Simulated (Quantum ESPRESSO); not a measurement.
**BP (F-43m): modes at Γ and the response to a field**

Which modes does BP (F-43m) have at the zone centre?

Main program and level: Quantum ESPRESSO 7.5; DFT PBE, scalar-relativistic, plane waves, GBRV ultrasoft pseudopotentials.

Experimental background.

“Thermal expansion coefficients of high thermal conducting BAs and BP materials” (2019, arxiv:1906.04101) reports for BP, zinc blende, by single-crystal XRD (Mo K-alpha) (metal-flux-grown single crystal, 100 K): lattice constant a (cubic a at 100 K) 4.5383 ± 0.0008 Å.

“Boron phosphide under pressure: in situ study by Raman scattering and X-ray diffraction” (2015, arxiv:1505.05714) reports for BP, zinc blende, by Raman scattering, 514.5 nm, backscattering (synthetic BP; powder or crystal not specified, 300 K): Raman mode (TO at Gamma (T2), ambient spectrum) 794 cm⁻¹ [very weak band; the pressure fit in the same paper quotes about 797 cm-1].

### Step 1. The structure

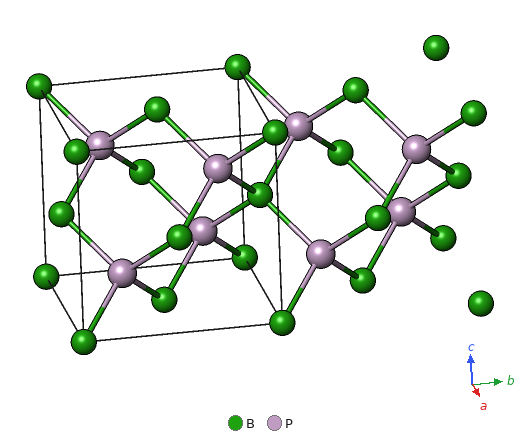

The starting structure, seen slightly off an axis (boron green, phosphorus pink). 1×2×1 cells are drawn. This picture shows the conventional cell, with its axes. Bonds to atoms that aren't drawn are left out. Some periodic images of atoms are drawn too.

### Step 2. A first look

A cheap run with smearing and empty bands tells whether the crystal has a gap, which decides between fixed occupations and smearing later on.

The input, probe.in:

```
&control
   calculation = 'scf'
   prefix = 'x'
   outdir = './tmp'
   pseudo_dir = './pseudo'
   tprnfor = .true.
   tstress = .true.
   verbosity = 'high'
/
&system
   ibrav = 2
   celldm(1) = 8.57557715
   nat = 2
   ntyp = 2
   ecutwfc = 50.0
   ecutrho = 400.0
   occupations = 'smearing'
   smearing = 'gaussian'
   degauss = 0.01
/
&electrons
   conv_thr = 1.0d-07
   mixing_beta = 0.7
   electron_maxstep = 100
/
ATOMIC_SPECIES
 B      10.8100  B.upf
 P      30.9738  P.upf
ATOMIC_POSITIONS crystal
 B      0.000000000   0.000000000   0.000000000
 P      0.250000000   0.250000000   0.250000000
K_POINTS automatic
 6 6 6 0 0 0
```

On the command line:

```
> OMP_NUM_THREADS=1 mpirun -n 4 pw.x -nk 4 -in probe.in > probe.out
```

The log of the run:

```text
[banners, grids, parts of the stress and lines that vanish by symmetry left out]
Program PWSCF v.7.5
     bravais-lattice index     =            2
     lattice parameter (alat)  =       8.5756  a.u.
[...]
kinetic-energy cutoff     =      50.0000  Ry
     charge density cutoff     =     400.0000  Ry
     scf convergence threshold =      1.0E-07
[...]
Exchange-correlation=  SLA  PW   PBX  PBC
                           (   1   4   3   4   0   0   0)
[...]
24 Sym. Ops. (no inversion) found
[...]
(     0          1          0      )
                  (     0          0          1      )
[...]
(  0.0000000  1.0000000  0.0000000 )
                  (  0.0000000  0.0000000  1.0000000 )
[...]
(     1          0         -1      )
                  (     0          0         -1      )
[...]
(  0.0000000  1.0000000  0.0000000 )
[...]
(    -1          0          1      )
                  (    -1          0          0      )
[...]
(  0.0000000  0.0000000  1.0000000 )
                  (  0.0000000 -1.0000000  0.0000000 )
[...]
number of k points=    16  Gaussian smearing, width (Ry)=  0.0100
[...]
End of self-consistent calculation
[...]
the Fermi energy is     9.8996 ev
!    total energy              =     -21.97229637 Ry
[...]
convergence has been achieved in   6 iterations
[...]
atom    1 type  1   force =     0.00000000    0.00000000    0.00000000
     atom    2 type  2   force =    -0.00000000   -0.00000000   -0.00000000
[...]
Total force =     0.000000     Total SCF correction =     0.000000
[...]
total   stress  (Ry/bohr**3)                   (kbar)     P=       10.28
[...]
XML data file, charge density, pseudopotentials, collected wavefunctions

   JOB DONE.
```

Run time: 2 s. Hardware: 4 MPI ranks of Intel Xeon 6975P-C (Granite Rapids), shared host.

Numbers from this step:

| Quantity | Value |
| --- | --- |
| volume per atom | 11.68 Å³ |
| pressure | 1.028 GPa |
| gap on the k-mesh | 1.345 eV |

A gap of 1.3 eV opens on this mesh, so the crystal is taken as an insulator; the start stands at 1.0 GPa.

### Step 3. Relaxation

The relaxation runs at a cutoff a fifth above that of the response, since stress converges more slowly with the basis than frequencies do. Forces and stress are brought to rest with tight thresholds.

The input, relax.in:

```
&control
   calculation = 'vc-relax'
   prefix = 'x'
   outdir = './tmp'
   pseudo_dir = './pseudo'
   tprnfor = .true.
   tstress = .true.
   forc_conv_thr = 2.0d-05
   etot_conv_thr = 1.0d-07
   nstep = 40
/
&system
   ibrav = 2
   celldm(1) = 8.57557715
   nat = 2
   ntyp = 2
   ecutwfc = 60
   ecutrho = 480.0
   occupations = 'fixed'
   nbnd = 6
/
&electrons
   conv_thr = 1.0d-11
   mixing_beta = 0.7
   electron_maxstep = 100
/
&ions
/
&cell
   press_conv_thr = 0.2
/
ATOMIC_SPECIES
 B      10.8100  B.upf
 P      30.9738  P.upf
ATOMIC_POSITIONS crystal
 B      0.000000000   0.000000000   0.000000000
 P      0.250000000   0.250000000   0.250000000
K_POINTS automatic
 10 10 10 0 0 0
```

On the command line:

```
> OMP_NUM_THREADS=1 mpirun -n 4 pw.x -nk 4 -in relax.in > relax.out
```

The log of the run:

```text
[banners, grids, parts of the stress and lines that vanish by symmetry left out]
[banner, memory and clock lines left out]
Program PWSCF v.7.5

[...]
kinetic-energy cutoff     =      60.0000  Ry
     charge density cutoff     =     480.0000  Ry
     scf convergence threshold =      1.0E-11
[...]
energy convergence thresh.=      1.0E-07
     force convergence thresh. =      2.0E-05
     press convergence thresh. =      2.0E-01
     Exchange-correlation=  SLA  PW   PBX  PBC
                           (   1   4   3   4   0   0   0)
[...]
24 Sym. Ops. (no inversion) found
[...]
number of k points=    47
[...]
End of self-consistent calculation
[...]
highest occupied, lowest unoccupied level (ev):     9.2136   10.4663
!    total energy              =     -21.97371944 Ry
[...]
convergence has been achieved in  10 iterations
[...]
atom    1 type  1   force =     0.00000000    0.00000000    0.00000000
     atom    2 type  2   force =     0.00000000    0.00000000    0.00000000
     Total force =     0.000000     Total SCF correction =     0.000000
[...]
total   stress  (Ry/bohr**3)                   (kbar)     P=        8.71
[...]
number of bfgs steps    =   0
[...]
CELL_PARAMETERS (alat=  8.57557715)
[...]
ATOMIC_POSITIONS (crystal)
B                0.0000000000        0.0000000000        0.0000000000
P                0.2500000000        0.2500000000        0.2500000000
[...]
New effective cutoffs (rho, wfc):  476.90   59.82
[...]
End of self-consistent calculation
[...]
highest occupied, lowest unoccupied level (ev):     9.1535   10.4121
!    total energy              =     -21.97374359 Ry
[...]
convergence has been achieved in   7 iterations
[...]
atom    1 type  1   force =    -0.00000000   -0.00000000   -0.00000000
     atom    2 type  2   force =     0.00000000    0.00000000   -0.00000000
     Total force =     0.000000     Total SCF correction =     0.000000
[...]
total   stress  (Ry/bohr**3)                   (kbar)     P=        1.44
[...]
number of bfgs steps    =   1
[...]
CELL_PARAMETERS (alat=  8.57557715)
[...]
ATOMIC_POSITIONS (crystal)
B                0.0000000000       -0.0000000000        0.0000000000
P                0.2500000000        0.2500000000        0.2500000000
[...]
New effective cutoffs (rho, wfc):  476.62   59.78
[...]
End of self-consistent calculation
[...]
highest occupied, lowest unoccupied level (ev):     9.1416   10.4013
!    total energy              =     -21.97374428 Ry
[...]
convergence has been achieved in   7 iterations
[...]
atom    1 type  1   force =     0.00000000    0.00000000    0.00000000
     atom    2 type  2   force =     0.00000000    0.00000000    0.00000000
     Total force =     0.000000     Total SCF correction =     0.000000
[...]
total   stress  (Ry/bohr**3)                   (kbar)     P=        0.01
[...]
number of bfgs steps    =   2
[...]
small trust_radius: resetting bfgs history
[...]
CELL_PARAMETERS (alat=  8.57557715)
[...]
ATOMIC_POSITIONS (crystal)
B                0.0000000000       -0.0000000000        0.0000000000
P                0.2500000000        0.2500000000        0.2500000000
[...]
New effective cutoffs (rho, wfc):  476.62   59.78
[...]
End of self-consistent calculation
[...]
highest occupied, lowest unoccupied level (ev):     9.1415   10.4012
!    total energy              =     -21.97374428 Ry
[...]
convergence has been achieved in   3 iterations
[...]
atom    1 type  1   force =     0.00000000   -0.00000000    0.00000000
     atom    2 type  2   force =     0.00000000    0.00000000    0.00000000
     Total force =     0.000000     Total SCF correction =     0.000000
[...]
total   stress  (Ry/bohr**3)                   (kbar)     P=        0.00
[...]
bfgs converged in   4 scf cycles and   3 bfgs steps
[...]
End of BFGS Geometry Optimization
     Final enthalpy           =     -21.9737442827 Ry
     File ./tmp/x.bfgs deleted, as requested
[...]
CELL_PARAMETERS (alat=  8.57557715)
[...]
ATOMIC_POSITIONS (crystal)
B                0.0000000000       -0.0000000000        0.0000000000
P                0.2500000000        0.2500000000        0.2500000000
[...]
Final scf calculation at the relaxed structure.
[...]
kinetic-energy cutoff     =      60.0000  Ry
     charge density cutoff     =     480.0000  Ry
     scf convergence threshold =      1.0E-13
[...]
press convergence thresh. =      2.0E-01
     Exchange-correlation=  SLA  PW   PBX  PBC
                           (   1   4   3   4   0   0   0)
[...]
24 Sym. Ops. (no inversion) found
[...]
number of k points=    47
[...]
c_bands:  1 eigenvalues not converged
     c_bands:  1 eigenvalues not converged
[...]
End of self-consistent calculation
[...]
highest occupied, lowest unoccupied level (ev):     9.1415   10.4012
!    total energy              =     -21.97374741 Ry
[...]
convergence has been achieved in  19 iterations
[...]
atom    1 type  1   force =    -0.00000000    0.00000000   -0.00000000
     atom    2 type  2   force =    -0.00000000    0.00000000   -0.00000000
     Total force =     0.000000     Total SCF correction =     0.000000
[...]
total   stress  (Ry/bohr**3)                   (kbar)     P=        0.00
[...]
XML data file, charge density, pseudopotentials, collected wavefunctions
```

Run time: 9.3 s. Hardware: 4 MPI ranks; 36 s of CPU time.

The steps of the relaxation:

```
step  energy less that of the first step (eV)  largest force (eV/Å)  pressure (GPa)  volume (Å³)
   1                                   0.0000                0.0000            0.87        23.36
   2                                  -0.0003                0.0000            0.14        23.47
   3                                  -0.0003                0.0000            0.00        23.49
   4                                  -0.0003                0.0000            0.00        23.49
   5                                  -0.0004                0.0000            0.00        23.49
```

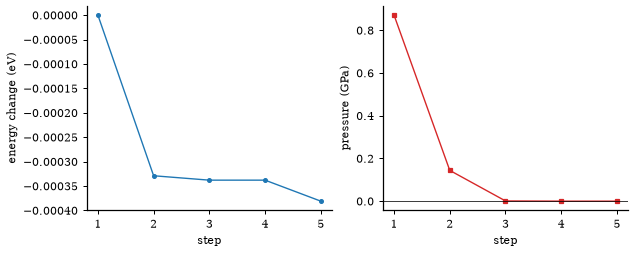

Energy and pressure along the relaxation.

| conventional cell, symmetrised | before | after | change |
| --- | --- | --- | --- |
| a (Å) | 4.538 | 4.546 | +0.2 % |
| b (Å) | 4.538 | 4.546 | +0.2 % |
| c (Å) | 4.538 | 4.546 | +0.2 % |
| volume (Å³/atom) | 11.68 | 11.74 | +0.5 % |

The relaxed structure:

```cif
data_structure
_symmetry_space_group_name_H-M 'P 1'
_symmetry_Int_Tables_number 1
_cell_length_a 3.2146
_cell_length_b 3.2146
_cell_length_c 3.2146
_cell_angle_alpha 60.000
_cell_angle_beta 60.000
_cell_angle_gamma 60.000
_cell_volume 23.49
loop_
_atom_site_label
_atom_site_type_symbol
_atom_site_fract_x
_atom_site_fract_y
_atom_site_fract_z
_atom_site_occupancy
B1 B 0.00000 0.00000 0.00000 1
P2 P 0.25000 0.25000 0.25000 1
```

The last row of the table of steps is pw.x's closing run on a basis chosen anew for the final cell, so its energy can jump.

This step gave:

```yaml
volume_per_atom: 11.74 Å³
pressure: 0 GPa
gap_on_the_k_mesh: 1.260 eV
```

The volume changes by +0.5 % from the cell with which this run began.

### Step 4. Self-consistent run for the response

The response is built on this ground state, so it is converged far tighter than an energy would need. With a gap, occupations are fixed, which also allows the response to an electric field.

The input, scf.in:

```
&control
   calculation = 'scf'
   prefix = 'x'
   outdir = './tmp'
   pseudo_dir = './pseudo'
   tprnfor = .true.
   tstress = .true.
/
&system
   ibrav = 2
   celldm(1) = 8.59081881
   nat = 2
   ntyp = 2
   ecutwfc = 50.0
   ecutrho = 400.0
   occupations = 'fixed'
   nbnd = 6
/
&electrons
   conv_thr = 1.0d-12
   mixing_beta = 0.7
   electron_maxstep = 100
/
ATOMIC_SPECIES
 B      10.8100  B.upf
 P      30.9738  P.upf
ATOMIC_POSITIONS crystal
 B      0.000000000   0.000000000   0.000000000
 P      0.250000000   0.250000000   0.250000000
K_POINTS automatic
 12 12 12 0 0 0
```

On the command line:

```
> OMP_NUM_THREADS=1 mpirun -n 4 pw.x -nk 4 -in scf.in > scf.out
```

The log of the run:

```text
[banners, grids, parts of the stress and lines that vanish by symmetry left out]
[banner, memory and clock lines left out]
Program PWSCF v.7.5

[...]
kinetic-energy cutoff     =      50.0000  Ry
     charge density cutoff     =     400.0000  Ry
     scf convergence threshold =      1.0E-12
[...]
Exchange-correlation=  SLA  PW   PBX  PBC
                           (   1   4   3   4   0   0   0)
[...]
24 Sym. Ops. (no inversion) found
[...]
number of k points=    72
[...]
c_bands:  1 eigenvalues not converged
[...]
c_bands:  4 eigenvalues not converged
[...]
End of self-consistent calculation
[...]
highest occupied, lowest unoccupied level (ev):     9.1418   10.3980
!    total energy              =     -21.97359084 Ry
[...]
convergence has been achieved in  11 iterations
[...]
atom    1 type  1   force =    -0.00000000   -0.00000000   -0.00000000
     atom    2 type  2   force =     0.00000000    0.00000000    0.00000000
     Total force =     0.000000     Total SCF correction =     0.000000
[...]
total   stress  (Ry/bohr**3)                   (kbar)     P=        0.22
[...]
XML data file, charge density, pseudopotentials, collected wavefunctions
```

It took 3.4 s on 4 MPI ranks; 13 s of CPU time.

Numbers from this step:

```yaml
pressure: 0.02200 GPa
gap_on_the_k_mesh: 1.256 eV
```

The cell stands at 0.022 GPa, close enough for phonons.

[end of part 1 of 3]

[Host names and launcher messages were left out of these logs when they were recorded.]

[Logs are printed without paths, hosts, clocks, repeated set-up lines and the standing remarks that a program may print on its own settings, such as how far it seeks lower states.]

[Hosts, paths, dates, database ids (printed as entryN), source tags and the programs' standing remarks are cut or masked in the printed files.]
